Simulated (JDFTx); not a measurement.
## KCl: band-structure run

The run: band-structure run of KCl (2 atoms in the cell). Method and program: Kohn-Sham DFT of a periodic cell, PBEsol, SG15-PBE-1.2, no spin polarisation (JDFTx 1.7.0 (patched build)).

The structure derives from an entry of the Crystallography Open Database.

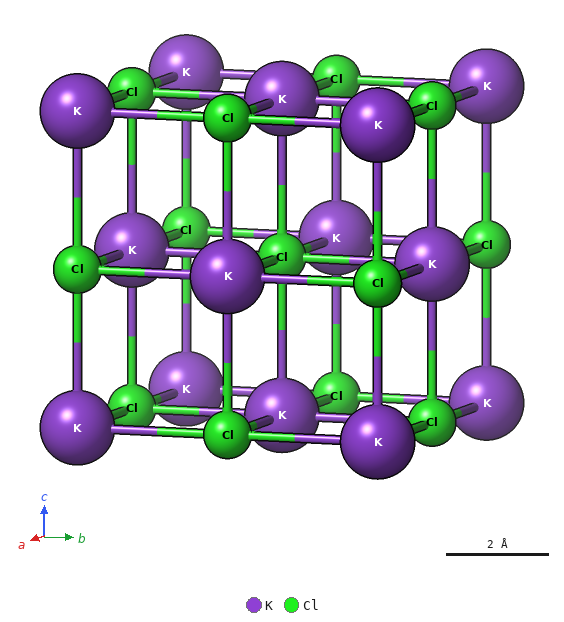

The input geometry (ball-and-stick view of the cell 4 times as large as that of the calculation, set on its symmetry axes, seen slightly off an axis).

Results in brief:

```json
{"quantity": "outcome", "value": "converged"}
{"quantity": "space group (tolerance 0.01 Å)", "value": "Fm-3m (225)"}
{"quantity": "electrons treated", "value": "16"}
{"quantity": "gap on the band path", "value": "4.97 eV"}
{"quantity": "hardware", "value": "1 thread of Arm Neoverse V2, 24 GiB of memory available, shared host"}
{"quantity": "wall time", "value": "55 s"}
{"quantity": "peak memory", "value": "0.13 GiB"}
```

Remarks:

The settings depart from the standard set-up of this series, which can bear on the numbers. Points of doubt noted for this run: coarse mesh.

Input:
```
lattice \
    0.0000000000     3.1464700000     3.1464700000 \
    3.1464700000     0.0000000000     3.1464700000 \
    3.1464700000     3.1464700000     0.0000000000
latt-scale 1.889726124626 1.889726124626 1.889726124626
coords-type Lattice
ion K      0.0000000000     0.0000000000     0.0000000000 1
ion Cl     0.5000000000     0.5000000000     0.5000000000 1

ion-species pseudo/K.upf
ion-species pseudo/Cl.upf
elec-cutoff 40 320
elec-ex-corr gga-PBEsol
elec-smearing Fermi 0.0018374661
elec-n-bands 14
electronic-minimize nIterations 30 energyDiffThreshold 1e-06
davidson-band-ratio 1.3
forces-output-coords Cartesian
include path.kpoints
symmetries none
fix-electron-density run.$VAR

dump-name bands.$VAR
dump End Ecomponents EigStats BandEigs Kpoints Forces
```

File path.kpoints:
```
kpoint +0.0000000000 +0.0000000000 +0.0000000000 0.020000000000
kpoint +0.0714285714 +0.0000000000 +0.0714285714 0.020000000000
kpoint +0.1428571429 +0.0000000000 +0.1428571429 0.020000000000
kpoint +0.2142857143 +0.0000000000 +0.2142857143 0.020000000000
kpoint +0.2857142857 +0.0000000000 +0.2857142857 0.020000000000
kpoint +0.3571428571 +0.0000000000 +0.3571428571 0.020000000000
kpoint +0.4285714286 +0.0000000000 +0.4285714286 0.020000000000
kpoint +0.5000000000 +0.0000000000 +0.5000000000 0.020000000000
kpoint +0.5000000000 +0.0833333333 +0.5833333333 0.020000000000
kpoint +0.5000000000 +0.1666666667 +0.6666666667 0.020000000000
kpoint +0.5000000000 +0.2500000000 +0.7500000000 0.020000000000
kpoint +0.4375000000 +0.3125000000 +0.7500000000 0.020000000000
kpoint +0.3750000000 +0.3750000000 +0.7500000000 0.020000000000
kpoint +0.3281250000 +0.3281250000 +0.6562500000 0.020000000000
kpoint +0.2812500000 +0.2812500000 +0.5625000000 0.020000000000
kpoint +0.2343750000 +0.2343750000 +0.4687500000 0.020000000000
kpoint +0.1875000000 +0.1875000000 +0.3750000000 0.020000000000
kpoint +0.1406250000 +0.1406250000 +0.2812500000 0.020000000000
kpoint +0.0937500000 +0.0937500000 +0.1875000000 0.020000000000
kpoint +0.0468750000 +0.0468750000 +0.0937500000 0.020000000000
kpoint +0.0000000000 +0.0000000000 +0.0000000000 0.020000000000
kpoint +0.0833333333 +0.0833333333 +0.0833333333 0.020000000000
kpoint +0.1666666667 +0.1666666667 +0.1666666667 0.020000000000
kpoint +0.2500000000 +0.2500000000 +0.2500000000 0.020000000000
kpoint +0.3333333333 +0.3333333333 +0.3333333333 0.020000000000
kpoint +0.4166666667 +0.4166666667 +0.4166666667 0.020000000000
kpoint +0.5000000000 +0.5000000000 +0.5000000000 0.020000000000
kpoint +0.5250000000 +0.4500000000 +0.5250000000 0.020000000000
kpoint +0.5500000000 +0.4000000000 +0.5500000000 0.020000000000
kpoint +0.5750000000 +0.3500000000 +0.5750000000 0.020000000000
kpoint +0.6000000000 +0.3000000000 +0.6000000000 0.020000000000
kpoint +0.6250000000 +0.2500000000 +0.6250000000 0.020000000000
kpoint +0.5625000000 +0.2500000000 +0.6875000000 0.020000000000
kpoint +0.5000000000 +0.2500000000 +0.7500000000 0.020000000000
kpoint +0.5000000000 +0.2916666667 +0.7083333333 0.020000000000
kpoint +0.5000000000 +0.3333333333 +0.6666666667 0.020000000000
kpoint +0.5000000000 +0.3750000000 +0.6250000000 0.020000000000
kpoint +0.5000000000 +0.4166666667 +0.5833333333 0.020000000000
kpoint +0.5000000000 +0.4583333333 +0.5416666667 0.020000000000
kpoint +0.5000000000 +0.5000000000 +0.5000000000 0.020000000000
kpoint +0.4791666667 +0.4791666667 +0.5416666667 0.020000000000
kpoint +0.4583333333 +0.4583333333 +0.5833333333 0.020000000000
kpoint +0.4375000000 +0.4375000000 +0.6250000000 0.020000000000
kpoint +0.4166666667 +0.4166666667 +0.6666666667 0.020000000000
kpoint +0.3958333333 +0.3958333333 +0.7083333333 0.020000000000
kpoint +0.3750000000 +0.3750000000 +0.7500000000 0.020000000000
kpoint +0.6250000000 +0.2500000000 +0.6250000000 0.020000000000
kpoint +0.5833333333 +0.1666666667 +0.5833333333 0.020000000000
kpoint +0.5416666667 +0.0833333333 +0.5416666667 0.020000000000
kpoint +0.5000000000 +0.0000000000 +0.5000000000 0.020000000000
```

Command:
```bash
jdftx -c 1 -i bands.in -o bands.out
```

Log:
```
*************** JDFTx 1.7.0 (patched build) ***************

Input parsed successfully to the following command list (including defaults):
[... the input with its defaults ...]

---------- Initializing the Grid ----------
R =
[            0      5.94597      5.94597  ]
[      5.94597            0      5.94597  ]
[      5.94597      5.94597            0  ]
unit cell volume = 420.434
G =
[  -0.528357   0.528357   0.528357  ]
[   0.528357  -0.528357   0.528357  ]
[   0.528357   0.528357  -0.528357  ]
Minimum fftbox size, Smin = [  68  68  68  ]
Chosen fftbox size, S = [  70  70  70  ]

---------- Initializing tighter grid for wavefunction operations ----------
R =
[            0      5.94597      5.94597  ]
[      5.94597            0      5.94597  ]
[      5.94597      5.94597            0  ]
unit cell volume = 420.434
G =
[  -0.528357   0.528357   0.528357  ]
[   0.528357  -0.528357   0.528357  ]
[   0.528357   0.528357  -0.528357  ]
Minimum fftbox size, Smin = [  48  48  48  ]
Chosen fftbox size, S = [  48  48  48  ]

---------- Exchange Correlation functional ----------
Initalized PBEsol GGA exchange.
Initalized PBEsol GGA correlation.

---------- Setting up pseudopotentials ----------
Width of ionic core gaussian charges (only for fluid interactions / plotting) set to 0

Reading pseudopotential file 'pseudo/K.upf':
  'K' pseudopotential, 'PBE' functional
  Generated using ONCVPSP code by D. R. Hamann
  9 valence electrons, 0 orbitals, 6 projectors, 602 radial grid points, with lMax = 2
  Core radius for overlap checks: 2.06 bohrs.

Reading pseudopotential file 'pseudo/Cl.upf':
  'Cl' pseudopotential, 'PBE' functional
  Generated using ONCVPSP code by D. R. Hamann
  7 valence electrons, 0 orbitals, 4 projectors, 602 radial grid points, with lMax = 1
  Core radius for overlap checks: 2.06 bohrs.

Initialized 2 species with 2 total atoms.

Folded 50 k-points by 1x1x1 to 50 k-points.

---------- Setting up k-points, bands, fillings ----------
No reducable k-points.
Computing the number of bands and number of electrons
Calculating initial fillings.
nElectrons:  16.000000   nBands: 14   nStates: 50

----- Setting up reduced wavefunction bases (one per k-point) -----
average nbasis = 5075.700 , ideal nbasis = 5080.207

---------- Setting up ewald sum ----------
Optimum gaussian width for ewald sums = 2.700555 bohr.
Real space sum over 1331 unit cells with max indices [  5  5  5  ]
Reciprocal space sum over 2197 terms with max indices [  6  6  6  ]

---------- Allocating electronic variables ----------
Reading n from file 'run.n' ... done
Initializing wave functions:  (No orbitals for LCAO)  bandwidth-limited random numbers

----------- Band structure minimization -------------
Minimization will be done independently for each quantum number.

---- Minimization of quantum number:     0  [ +0.0000000 +0.0000000 +0.0000000 ]  0.040000000 ----
BandDavidson: Iter:   0  Eband: +0.161493647186015
BandDavidson: Iter:   1  Eband: +0.029048272510575  dEband: -1.324454e-01
BandDavidson: Iter:   2  Eband: -0.006363020685940  dEband: -3.541129e-02
BandDavidson: Iter:   3  Eband: -0.012611893940236  dEband: -6.248873e-03
[... 960 lines of inner loops ...]
BandDavidson: Iter:  14  Eband: -0.005084363363220  dEband: -1.262423e-06
BandDavidson: Iter:  15  Eband: -0.005085017406098  dEband: -6.540429e-07
BandDavidson: Converged (dEband<1.000000e-06)
	FillingsUpdate:  mu: +0.100000000  nElectrons: 16.000000

Dumping 'bands.eigStats' ...
	eMin: -0.966547 at state 20 ( [ +0.000000 +0.000000 +0.000000 ] spin 0 )
	HOMO: +0.032562 at state 20 ( [ +0.000000 +0.000000 +0.000000 ] spin 0 )
	mu  : +0.100000
	LUMO: +0.215134 at state 20 ( [ +0.000000 +0.000000 +0.000000 ] spin 0 )
	eMax: +0.462120 at state 14 ( [ +0.281250 +0.281250 -0.437500 ] spin 0 )
	HOMO-LUMO gap: +0.182572
	Optical gap  : +0.182572 at state 20 ( [ +0.000000 +0.000000 +0.000000 ] spin 0 )
Done!
```
